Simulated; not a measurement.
**Ta$_{26}$AsN$_{27}$ (charge +1): single-point calculation (part 1 of 2)**

The run: single-point calculation of Ta$_{26}$AsN$_{27}$ (defect cell, 54 atoms in the cell, total charge +1). Method and program: DFT PBE, scalar-relativistic, plane waves, PAW, spin-polarised.

The structure derives from an entry of the Crystallography Open Database.

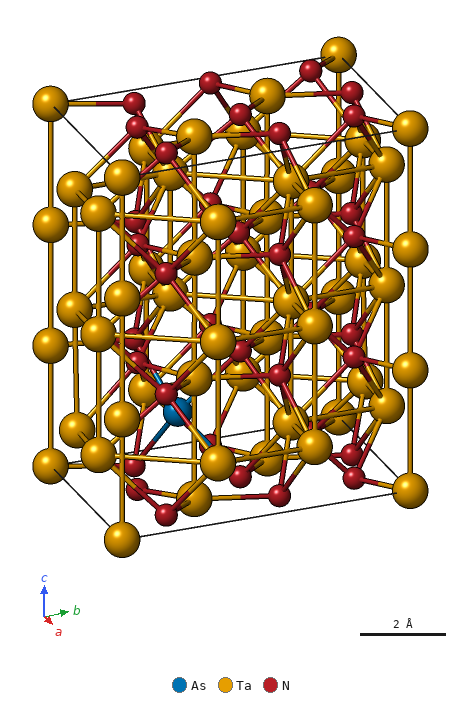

Figure 1. The input geometry (ball-and-stick view of the cell of the calculation, seen slightly off an axis). An atom can appear more than once, as a periodic image.

### The input
```yaml
crystal:
  lattice:
    - [7.794, 4.499868, 0.0]
    - [-7.794, 4.499868, 0.0]
    - [0.0, 0.0, 8.733]
  atoms:
    - { symbol: As, position: [0.3231541812, 0.3593892885, 0.1665141589], spin: 0.2 }
    - { symbol: Ta, position: [0.3339168312, 0.3315960212, 0.4999383208] }
    - { symbol: Ta, position: [0.3338323322, 0.3316124461, 0.8328740384] }
    - { symbol: Ta, position: [0.6670191957, 1.93778e-05, 0.1664128614] }
    - { symbol: Ta, position: [0.6668029065, -0.0007569755, 0.4999363491] }
    - { symbol: Ta, position: [0.6667255283, -0.0008068257, 0.8328751433] }
    - { symbol: Ta, position: [0.0013016375, 0.6662672225, 0.1664140358] }
    - { symbol: Ta, position: [0.0008896084, 0.6664827018, 0.4995032863] }
    - { symbol: Ta, position: [0.0008509277, 0.6664500768, 0.8333160559] }
    - { symbol: Ta, position: [0.3352931327, 1.007431602, 0.1664424109] }
    - { symbol: Ta, position: [0.3348156226, 0.9990538685, 0.5001572642] }
    - { symbol: Ta, position: [0.3347723154, 0.9991073212, 0.8326813843] }
    - { symbol: Ta, position: [0.6678384122, 0.6666715726, 0.1664450696] }
    - { symbol: Ta, position: [0.6681478261, 0.6672829305, 0.5003510553] }
    - { symbol: Ta, position: [0.6681215098, 0.66729641, 0.8324448506] }
    - { symbol: Ta, position: [-0.0005672338, 0.3312967544, 0.1663921453] }
    - { symbol: Ta, position: [-0.0014022578, 0.332006783, 0.500736708] }
    - { symbol: Ta, position: [-0.0014919412, 0.3319607549, 0.83201569] }
    - { symbol: Ta, position: [-0.0002019377, -0.0015521352, 5.88992e-05] }
    - { symbol: Ta, position: [-8.00297e-05, -0.0015165691, 0.3328144374] }
    - { symbol: Ta, position: [0.000329953, -0.0007574661, 0.666408207] }
    - { symbol: Ta, position: [0.3344984925, 0.6683987341, -0.0006682178] }
    - { symbol: Ta, position: [0.3345088557, 0.6683992913, 0.3334925614] }
    - { symbol: Ta, position: [0.333844492, 0.6659664934, 0.6663386533] }
    - { symbol: Ta, position: [0.6654872546, 0.3321042316, -0.0001314606] }
    - { symbol: Ta, position: [0.6656458402, 0.3321556758, 0.3329781768] }
    - { symbol: Ta, position: [0.6669580721, 0.3330244493, 0.6664655451] }
    - { symbol: "N", position: [0.1320921432, 0.8689586607, 0.0004314275] }
    - { symbol: "N", position: [0.132146957, 0.8689563873, 0.3324048352] }
    - { symbol: "N", position: [0.1308747481, 0.8680075147, 0.6664203605] }
    - { symbol: "N", position: [0.4678871253, 0.5407657225, -0.0073771132], spin: 0.2 }
    - { symbol: "N", position: [0.4679344504, 0.540850641, 0.3400102219], spin: 0.2 }
    - { symbol: "N", position: [0.4655697123, 0.5357451281, 0.6663798744] }
    - { symbol: "N", position: [0.7972564822, 0.2020414378, -0.0005771603] }
    - { symbol: "N", position: [0.7973692115, 0.2020274981, 0.3333921623] }
    - { symbol: "N", position: [0.7966115602, 0.2013259738, 0.6664295626] }
    - { symbol: "N", position: [0.4063602325, 0.1982706427, -0.0085508745], spin: 0.2 }
    - { symbol: "N", position: [0.4065427901, 0.1983315432, 0.3414769437], spin: 0.2 }
    - { symbol: "N", position: [0.405535453, 0.2009765755, 0.6665052884] }
    - { symbol: "N", position: [0.7384350821, 0.8688587388, -0.0007782576] }
    - { symbol: "N", position: [0.7385079233, 0.868859992, 0.3335795219] }
    - { symbol: "N", position: [0.7388546483, 0.8690346127, 0.6663694264] }
    - { symbol: "N", position: [0.0721001927, 0.5353038796, -0.0001286671] }
    - { symbol: "N", position: [0.072167592, 0.5353606497, 0.3329079719] }
    - { symbol: "N", position: [0.0720415065, 0.5356690292, 0.6663916562] }
    - { symbol: "N", position: [0.1243065136, 0.2578401718, -0.0084652798], spin: 0.2 }
    - { symbol: "N", position: [0.1244626138, 0.2578952993, 0.3412958059], spin: 0.2 }
    - { symbol: "N", position: [0.1303109827, 0.2607946968, 0.666343363] }
    - { symbol: "N", position: [0.4650424029, 0.9292480319, 0.000132216] }
    - { symbol: "N", position: [0.4651022996, 0.9292391626, 0.3327217827] }
    - { symbol: "N", position: [0.4652599189, 0.9272985525, 0.6664483238] }
    - { symbol: "N", position: [0.7981649805, 0.5947255384, -7.9534e-06] }
    - { symbol: "N", position: [0.7982526165, 0.5947622519, 0.332829538] }
    - { symbol: "N", position: [0.7989665578, 0.5948768289, 0.6664020871] }
magnetization:
  spin_polarized: true
total_charge: 1
basis:
  ecutwfc: 420
  fft_grid_basis: typed
kpoints:
  mp_grid: { grid: [3, 3, 2] }
hamiltonian:
  xc: pbe
  pseudopotentials: { kind: paw }
scf:
  occupations: { method: gaussian, width: 0.05 }
output:
  forces: true
  stress: false
  eigenvalues: true
  bader: true
  write_density: true
  volumetric_format: npy
  populations: true
```

Machine: 8 threads of Intel Xeon (Granite Rapids), 32 GiB of memory available, shared host.

Run as:
```bash
dft run input.yaml --threads 8 --pin off --max-ram 16384MiB --backend cpu --events-out ev --progress --plain --runs-dir out
```

### The program's output
```
Engine: dft, x86_64-unknown-linux-gnu
Pseudopotentials: kind: paw
Pseudopotential: As, paw, valence charge 15, recommended cutoff 420 eV (normal), As.paw
Pseudopotential: Ta, paw, valence charge 13, recommended cutoff 420 eV (normal), Ta.paw
Pseudopotential: N, paw, valence charge 5, recommended cutoff 420 eV (normal), N.paw
Functional definition: PBE
  parameter kappa = 0.804
  parameter beta = 0.06672455060314922
  exchange = pbe_x(kappa = kappa, mu = beta*pi^2/3)
  correlation = pbe_c(beta = beta)
Crystal: 54 atoms, lattice volume = 612.567 Å³
Basis set: ecut = 420 eV, 11897 PW (Γ), exchange–correlation on 128×128×120 points (8 copies of the dense FFT grid, shifted against one another)
Bands: 299, of which v1, the nominal top of the filled ones, is band 244 counted from 1 (243 counted from 0)
Symmetry: 1 space group operations
Space group: P1 (ITA 1), of the structure as read, at distance tolerance 8.5e-5 Å
Magnetic group: BNS 1.1 (UNI 1), of the structure as read, at distance tolerance 8.5e-5 Å
k-points: 10 of 18 (time reversal used)
Non-local potential: As, projectors of the file, l = 0: 2, l = 1: 2, l = 2: 3, l = 3: 1
Non-local potential: Ta, projectors of the file, l = 0: 3, l = 1: 2, l = 2: 2, l = 3: 1
Non-local potential: N, projectors of the file, l = 0: 2, l = 1: 2, l = 2: 1
PAW form: soft (Blöchl's): semilocal exchange-correlation on the pseudo side does not see the compensation charge
PAW one-centre angular grid: As, 590 points (default); XC on 64 Gauss nodes
PAW one-centre angular grid: Ta, 590 points (default); XC on 64 Gauss nodes
PAW one-centre angular grid: N, 110 points (default); XC on 64 Gauss nodes
Initial density: superposition of atomic densities (chi_scale 0.1, normalization cell, long waves kept (reshape's long-wave potential 0.26 eV rms))
Starting moments: Σ|m| = 1.4 μB on 7 of 54 sites
Initial wavefunctions: pseudopotential atomic-orbital guess
Functional: x = pbe(κ = 0.804, μ = 0.2195149727645171), c = pbe(β = 0.06672455060314922)
SCF iter   1: F=—  HF=-273529.609551 eV  |F-HF|=—  |Δ(HF+E_count)|=         —  Δρ=3.95e-2 (↑3.95e-2 ↓3.78e-2)  dr2=9.39e1  dr2_m=1.06e-1  M=0.046 μB ∫|m|=0.221 μB  β_m=0.30  ethr=3.10e-3  ⟨swp⟩=6.4  Hψ=22043  notcnv=0  defer=309
Mixer restart at iter 1: flushing history
preconditioner: auto → Kerker (q_TF=auto, 2.626 Å⁻¹)  [metal: Δε(μ)=0.030 eV  Ē_g=9.755 eV  σ=0.050 eV  W_gap=0.31  n_scr=198 (ndim 8)  ℏωp=24.6 eV  f_vac=0.000  D(μ)=9.16/eV (n_scr^D=46)]
spin=Collinear: Kerker preconditioning applied to the charge; magnetization (m = ρ↑ − ρ↓) channel mixes plain (no charge-response kernel on spin).
SCF iter   2: F=—  HF=-273528.607717 eV  |F-HF|=—  |Δ(HF+E_count)|=    1.00e0  Δρ=2.46e-2 (↑2.46e-2 ↓2.41e-2)  dr2=3.93e1  dr2_m=5.39e-2  M=0.066 μB ∫|m|=0.188 μB  β_m=0.51  ethr=3.10e-3  ⟨swp⟩=2.0  Hψ=9065  notcnv=0  defer=971
SCF iter   3: F=—  HF=-273538.044459 eV  |F-HF|=—  |Δ(HF+E_count)|=    9.44e0  Δρ=9.63e-3 (↑9.13e-3 ↓9.63e-3)  dr2=3.81e0  dr2_m=5.58e-3  M=0.004 μB ∫|m|=0.077 μB  β_m=0.68  ethr=3.10e-3  ⟨swp⟩=3.0  Hψ=8504  notcnv=0  defer=978
SCF iter   4: F=—  HF=-273539.014708 eV  |F-HF|=—  |Δ(HF+E_count)|=   9.70e-1  Δρ=2.44e-3 (↑2.44e-3 ↓2.44e-3)  dr2=1.89e-1  dr2_m=7.28e-5  M=-0.001 μB ∫|m|=0.014 μB  β_m=0.72  ethr=7.83e-4  ⟨swp⟩=3.2  Hψ=9604  notcnv=0  defer=984
SCF iter   5: F=—  HF=-273539.251667 eV  |F-HF|=—  |Δ(HF+E_count)|=   2.37e-1  Δρ=8.76e-4 (↑8.62e-4 ↓8.76e-4)  dr2=4.88e-2  dr2_m=1.23e-5  M=-0.001 μB ∫|m|=0.005 μB  β_m=0.76  ethr=3.89e-5  ⟨swp⟩=2.0  Hψ=10388  notcnv=0  defer=984
SCF iter   6: F=—  HF=-273539.276897 eV  |F-HF|=—  |Δ(HF+E_count)|=   2.52e-2  Δρ=3.82e-4 (↑3.77e-4 ↓3.82e-4)  dr2=8.35e-3  dr2_m=1.56e-6  M=-0.000 μB ∫|m|=0.002 μB  β_m=0.78  ethr=1.00e-5  ⟨swp⟩=2.0  Hψ=10336  notcnv=0  defer=984
SCF iter   7: F=—  HF=-273539.276843 eV  |F-HF|=—  |Δ(HF+E_count)|=   5.38e-5  Δρ=1.61e-4 (↑1.56e-4 ↓1.61e-4)  dr2=1.78e-3  dr2_m=4.62e-7  M=-0.000 μB ∫|m|=0.001 μB  β_m=0.83  ethr=1.71e-6  ⟨swp⟩=2.0  Hψ=10330  notcnv=0  defer=984
SCF iter   8: F=—  HF=-273539.276478 eV  |F-HF|=—  |Δ(HF+E_count)|=   3.65e-4  Δρ=5.79e-5 (↑5.79e-5 ↓5.57e-5)  dr2=1.12e-4  dr2_m=1.99e-8  M=0.000 μB ∫|m|=0.000 μB  β_m=0.85  ethr=3.66e-7  ⟨swp⟩=2.0  Hψ=10334  notcnv=0  defer=984
SCF iter   9: F=—  HF=-273539.276576 eV  |F-HF|=—  |Δ(HF+E_count)|=   9.80e-5  Δρ=1.74e-5 (↑1.74e-5 ↓1.74e-5)  dr2=1.03e-5  dr2_m=7.20e-9  M=-0.000 μB ∫|m|=0.000 μB  β_m=0.92  ethr=2.31e-8  ⟨swp⟩=2.0  Hψ=10338  notcnv=0  defer=984
SCF iter  10: F=—  HF=-273539.276603 eV  |F-HF|=—  |Δ(HF+E_count)|=   2.71e-5  Δρ=8.54e-6 (↑8.38e-6 ↓8.54e-6)  dr2=2.09e-6  dr2_m=5.00e-10  M=-0.000 μB ∫|m|=0.000 μB  β_m=0.88  ethr=2.11e-9  ⟨swp⟩=2.0  Hψ=9437  notcnv=0  defer=984
SCF iter  11: F=—  HF=-273539.276603 eV  |F-HF|=—  |Δ(HF+E_count)|=   2.05e-8  Δρ=2.67e-6 (↑2.67e-6 ↓2.66e-6)  dr2=2.49e-7  dr2_m=1.48e-11  M=0.000 μB ∫|m|=0.000 μB  β_m=0.90  ethr=4.29e-10  ⟨swp⟩=2.0  Hψ=10294  notcnv=0  defer=984
SCF iter  12: F=-273539.276603 eV  HF=-273539.276603 eV  |F-HF|=1.37e-8  |Δ(HF+E_count)|=   2.42e-8  Δρ=8.55e-7 (↑8.53e-7 ↓8.55e-7)  dr2=2.24e-8  dr2_m=4.81e-12  M=0.000 μB ∫|m|=0.000 μB  ethr=2.05e-11  ⟨swp⟩=12.4  Hψ=31232  notcnv=0
SCF 1 converged in 12 iterations: F = -273539.276603 eV  dr2 = 2.24e-8
  greatest PAW one-centre occupation: 1.000 electrons in one spin orbital (limit 2), on the As atom at site 0 (counted from 0), in its partial waves of l = 2
```

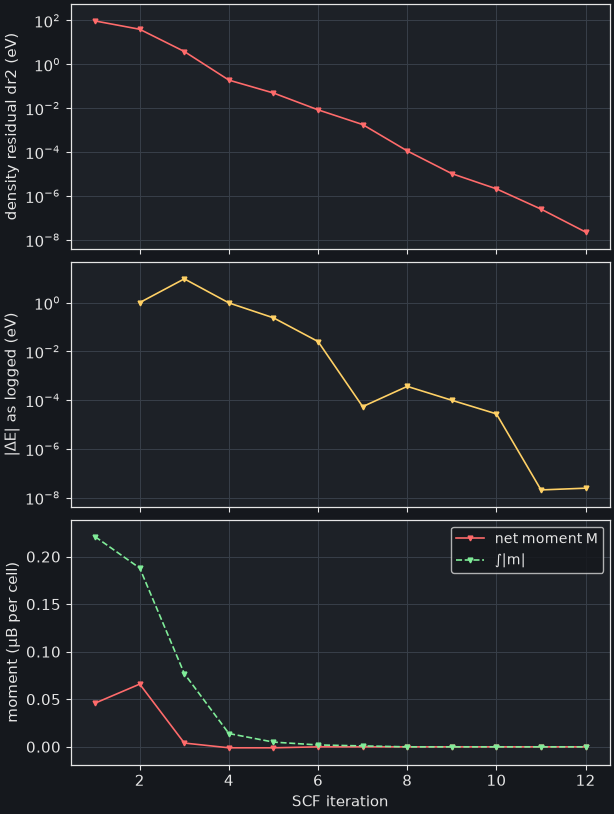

Figure 2. Convergence of the self-consistent field: density residual dr2, size of the energy change and magnetic moment against the SCF iteration. The residual falls at every step. The net moment stays at 0.0 μB per cell, and ∫|m| falls to zero.

```
WARN: the starting moments were not kept: the SCF closed with an absolute magnetisation of 4.0e-6 μB, where they sum to 1.4 μB in size (7 sites). That is at most 0.1 of that sum. Measured as dr2_m measures the in/out step, that magnetisation stands 6.9e-13 eV from none, at or under the dr2_threshold of 1.0e-7 eV: it is no larger than a step whose dr2_m would equal this threshold. The system may hold no moment; this SCF shows only that its start led to no more than that. To try another start: raise the starting moments (crystal.atoms[].spin, magnetization.per_species, magnetization.initial_magnetization, or on a non-collinear deck that types none of these the spinor_matrix: blocks that start its atoms; where the total moment is fixed, keep their sum and leave initial_magnetization as it is; typed ones take the place of any that the run laid by itself, positive ones on a crystal's lanthanoids without a Hubbard term where scf.initial_density.shell_occupations: [] is typed) or, if the notice of its spin-set hold's release reads "site moments contracting" or "site moments show no strong build", lengthen the hold (scf.mixing.spin_hold: { on: { confirm: 4 } }). Each may lead to a state that holds a moment. A second SCF, from the converged charge density, with the starting moments and any scf.initial_density.shell_occupations laid on it anew, would have followed, and was not run: the deck does not ask for one (magnetization.retry_lost_moments is false, the default). To let it run, set magnetization.retry_lost_moments: true and run the deck again, where that key's refused combinations let it; where memory then withholds it, that run's warning says so.
SCF converged after 12 iterations
Magnetization: 0.0000 μB (243.5000 up, 243.5000 down)
Absolute magnetization: 0.0000 μB (∫|ρ↑−ρ↓|, with the PAW one-centre terms)
Spin contamination: 0.0000 ħ² per cell (⟨S²⟩ above its minimum at these occupations)
Per-site moments (μB) at R_I (Å): [(-2.8225012789939883e-8, 0.8782028049002615), (-1.6369195909277585e-8, 0.8813004241987488), (-2.0610010387538498e-8, 0.8815573777317767), (-2.4620825725687943e-8, 0.8904477707274093), (-4.351963880933737e-9, 0.8894470758600442), (-5.582874203601492e-9, 0.8890639587284215), (-1.1662302287076235e-8, 0.8904846122874244), (2.4838409643754936e-9, 0.8905671188131863), (1.0110470777572604e-8, 0.8906015584144134), (-1.045844809382576e-8, 0.8843134096542817), (-1.5924065357135886e-8, 0.8648498557931005), (-1.4814385464176058e-8, 0.8648223427753812), (-6.990581283997362e-9, 0.8911588894477307), (-1.6120826957714137e-8, 0.8703550513403876), (-1.0206583408356066e-8, 0.870052656037403), (-1.8162747706774747e-8, 0.8915920668577204), (-1.010756497240141e-8, 0.8674560313567711), (-1.0177300187416454e-8, 0.8674903564805522), (-1.9219280365142817e-9, 0.8347400938935107), (-8.981024261482896e-9, 0.8347951806396772), (-5.8581545630540265e-8, 0.8406519536100432), (-1.2040907299780218e-8, 0.8386420878162126), (-9.893274034074194e-9, 0.8386115515574971), (-4.778018959713436e-8, 0.84019380246063), (-1.1362743824903008e-8, 0.8338024678506603), (-9.675039878013556e-9, 0.833736088904035), (-5.662948608114585e-8, 0.8402616808286334), (-2.5111637983498998e-8, 0.8416569790110964), (-2.3854830752370434e-8, 0.8415619674371477), (1.8576808391538925e-8, 0.8416296237709755), (2.658122775970593e-7, 0.8396070196575858), (2.6126724844712887e-7, 0.839438050348569), (4.718387680766971e-9, 0.842169460731293), (-1.323706128181799e-8, 0.8418039849521294), (-1.55583074635404e-8, 0.8418658044215365), (2.2570126309927364e-8, 0.8402616808286334), (2.2136114295128116e-7, 0.8338024678506603), (2.1717875689603092e-7, 0.833736088904035), (1.5907552097841937e-9, 0.8404949146681594), (-1.1937346583085256e-8, 0.8403037127225926), (-1.5807824659487784e-8, 0.8404603949626627), (2.4629814478965034e-8, 0.8406519536100432), (-1.2562498050789763e-8, 0.8436486869621584), (-1.3940915236770645e-8, 0.843464859241838), (1.555741925333749e-8, 0.8417061523665685), (2.5425258266549244e-7, 0.8347400938935107), (2.4993740246873864e-7, 0.8347951806396772), (4.5065121910556045e-9, 0.8409019551763027), (-2.153928174978907e-8, 0.8386420878162126), (-1.8850299874499684e-8, 0.8386115515574971), (2.202189358935737e-8, 0.84019380246063), (-1.3828754437466554e-8, 0.8443494369352766), (-1.8163291156680603e-8, 0.8443007448900727), (1.7903846203571405e-8, 0.8418715659910905)]
Free energy (F): -273539.276603 eV
Harris-Foulkes:  -273539.276603 eV  (|F-HF|=1.37e-8)
Internal energy: -273539.269383 eV  (E = F + TS)
E sigma→0 (E₀):  -273539.272993 eV
Entropy (-TS):   -0.007220 eV (-0.134 meV/atom)
Fermi energy:    19.176326 eV
--- Per-component energies (eV) ---
  E_band       = -2056.384619
  E_kinetic    = 13201.765204
  E_local      = -19216.072780  (includes V_loc(G=0)·N_el)
  E_nonlocal   = 936.249606
  E_hartree    = 6867.136232
  E_xc         = -7403.519955
  E_vxc        = -7477.926263  (∫ρ·V_xc dr)
  E_paw        = -223591.820519  (= ΣΔE_a)
  E_vpaw       = -3234.683994  (= ΣTr[D̂ρ^β])
  E_aug_tail   = 0.007420  (compensation charges beyond the density's cutoff)
  E_ewald      = -44333.014592
  E_smearing   = -0.007220  (= −TS)
  E_closure    = 0.000000  (closes the sum)
  E_deformation_potential = 26.293709  (in the stress; not in F)
  Σ components = -273539.276603   (vs F -273539.276603, Δ=0.00e0)
--- Forces (eV/Å), atoms counted from 1 ---
  atom   1  As     0.06505780     0.00210615    -0.00635896
  atom   2  Ta    -0.03362748     0.01021806     0.05327254
  atom   3  Ta    -0.03058292     0.00412396    -0.04442946
  atom   4  Ta    -0.02938657     0.04530974    -0.00133727
  atom   5  Ta    -0.01536190     0.03908893     0.01383687
  atom   6  Ta    -0.01632507     0.04684435    -0.00982190
  atom   7  Ta    -0.03789571    -0.08482145    -0.00493443
  atom   8  Ta     0.02198122    -0.04608297     0.00327228
  atom   9  Ta     0.01951890    -0.04267635    -0.00125284
  atom  10  Ta     0.19939548     0.04415200    -0.00427994
  atom  11  Ta     0.03808750    -0.04263375     0.03452150
  atom  12  Ta     0.04886149    -0.05286565    -0.02218505
  atom  13  Ta    -0.10119266     0.07871422    -0.01764106
  atom  14  Ta     0.01330342     0.02170902     0.04314489
  atom  15  Ta     0.01659193     0.02169639    -0.04458585
  atom  16  Ta     0.03047115    -0.00518423    -0.00071500
  atom  17  Ta    -0.01428226     0.02970327     0.02853787
  atom  18  Ta    -0.00955867     0.03636917    -0.01687029
  atom  19  Ta    -0.02490601    -0.00944067    -0.08518182
  atom  20  Ta    -0.03494690    -0.02255583     0.07792255
  atom  21  Ta    -0.01979546    -0.05900783    -0.00087401
  atom  22  Ta     0.06107919     0.01821994    -0.06993076
  atom  23  Ta     0.05631356     0.02560478     0.06238947
  atom  24  Ta    -0.00467052     0.00535144     0.01051949
  atom  25  Ta    -0.00786597    -0.05547620    -0.08815286
  atom  26  Ta    -0.01047668    -0.06422645     0.09126585
  atom  27  Ta     0.02904252     0.04065396    -0.00522999
  atom  28  N     -0.06439228     0.04943726     0.03850605
  atom  29  N     -0.06478791     0.05107108    -0.03728115
  atom  30  N     -0.02734967     0.00247149    -0.00044450
  atom  31  N     -0.07461384     0.02007929     0.01638741
  atom  32  N     -0.06069639     0.00911293     0.00933002
  atom  33  N     -0.02484912    -0.00027925     0.00048476
  atom  34  N     -0.02579603    -0.01208462    -0.00916655
  atom  35  N     -0.03305403    -0.01300112     0.00784876
  atom  36  N     -0.00442093    -0.02090965    -0.00509157
  atom  37  N      0.01615157     0.07456417     0.02368501
  atom  38  N      0.01395800     0.06574358    -0.03262446
  atom  39  N      0.00887857     0.01760918    -0.01377862
  atom  40  N      0.04346100     0.01939240     0.02202622
  atom  41  N      0.03991530     0.02422638    -0.01591377
  atom  42  N     -0.01114523     0.01537346     0.00435143
  atom  43  N      0.00702711     0.03429909     0.01270744
  atom  44  N      0.00648153     0.02408761    -0.01068199
  atom  45  N      0.00416494     0.02578284     0.00001714
  atom  46  N      0.01707340    -0.05770339    -0.01708549
  atom  47  N      0.01194675    -0.06317934     0.01055393
  atom  48  N      0.01376894    -0.02043788     0.00712956
  atom  49  N     -0.01719417    -0.06328889     0.02717692
  atom  50  N     -0.02188051    -0.06190141    -0.02971446
  atom  51  N      0.02469168     0.00148183    -0.00678040
  atom  52  N      0.00633168    -0.03658977     0.03322362
  atom  53  N      0.00219724    -0.04130360    -0.03103324
  atom  54  N      0.00531134    -0.02894589     0.00126617
```

Timing: the run behind this (54 atoms in its input) took 2.3 min (wall time) on 8 threads of Intel Xeon 6975P-C (Granite Rapids). The machine was shared, so the time is rough. The program was a development build.
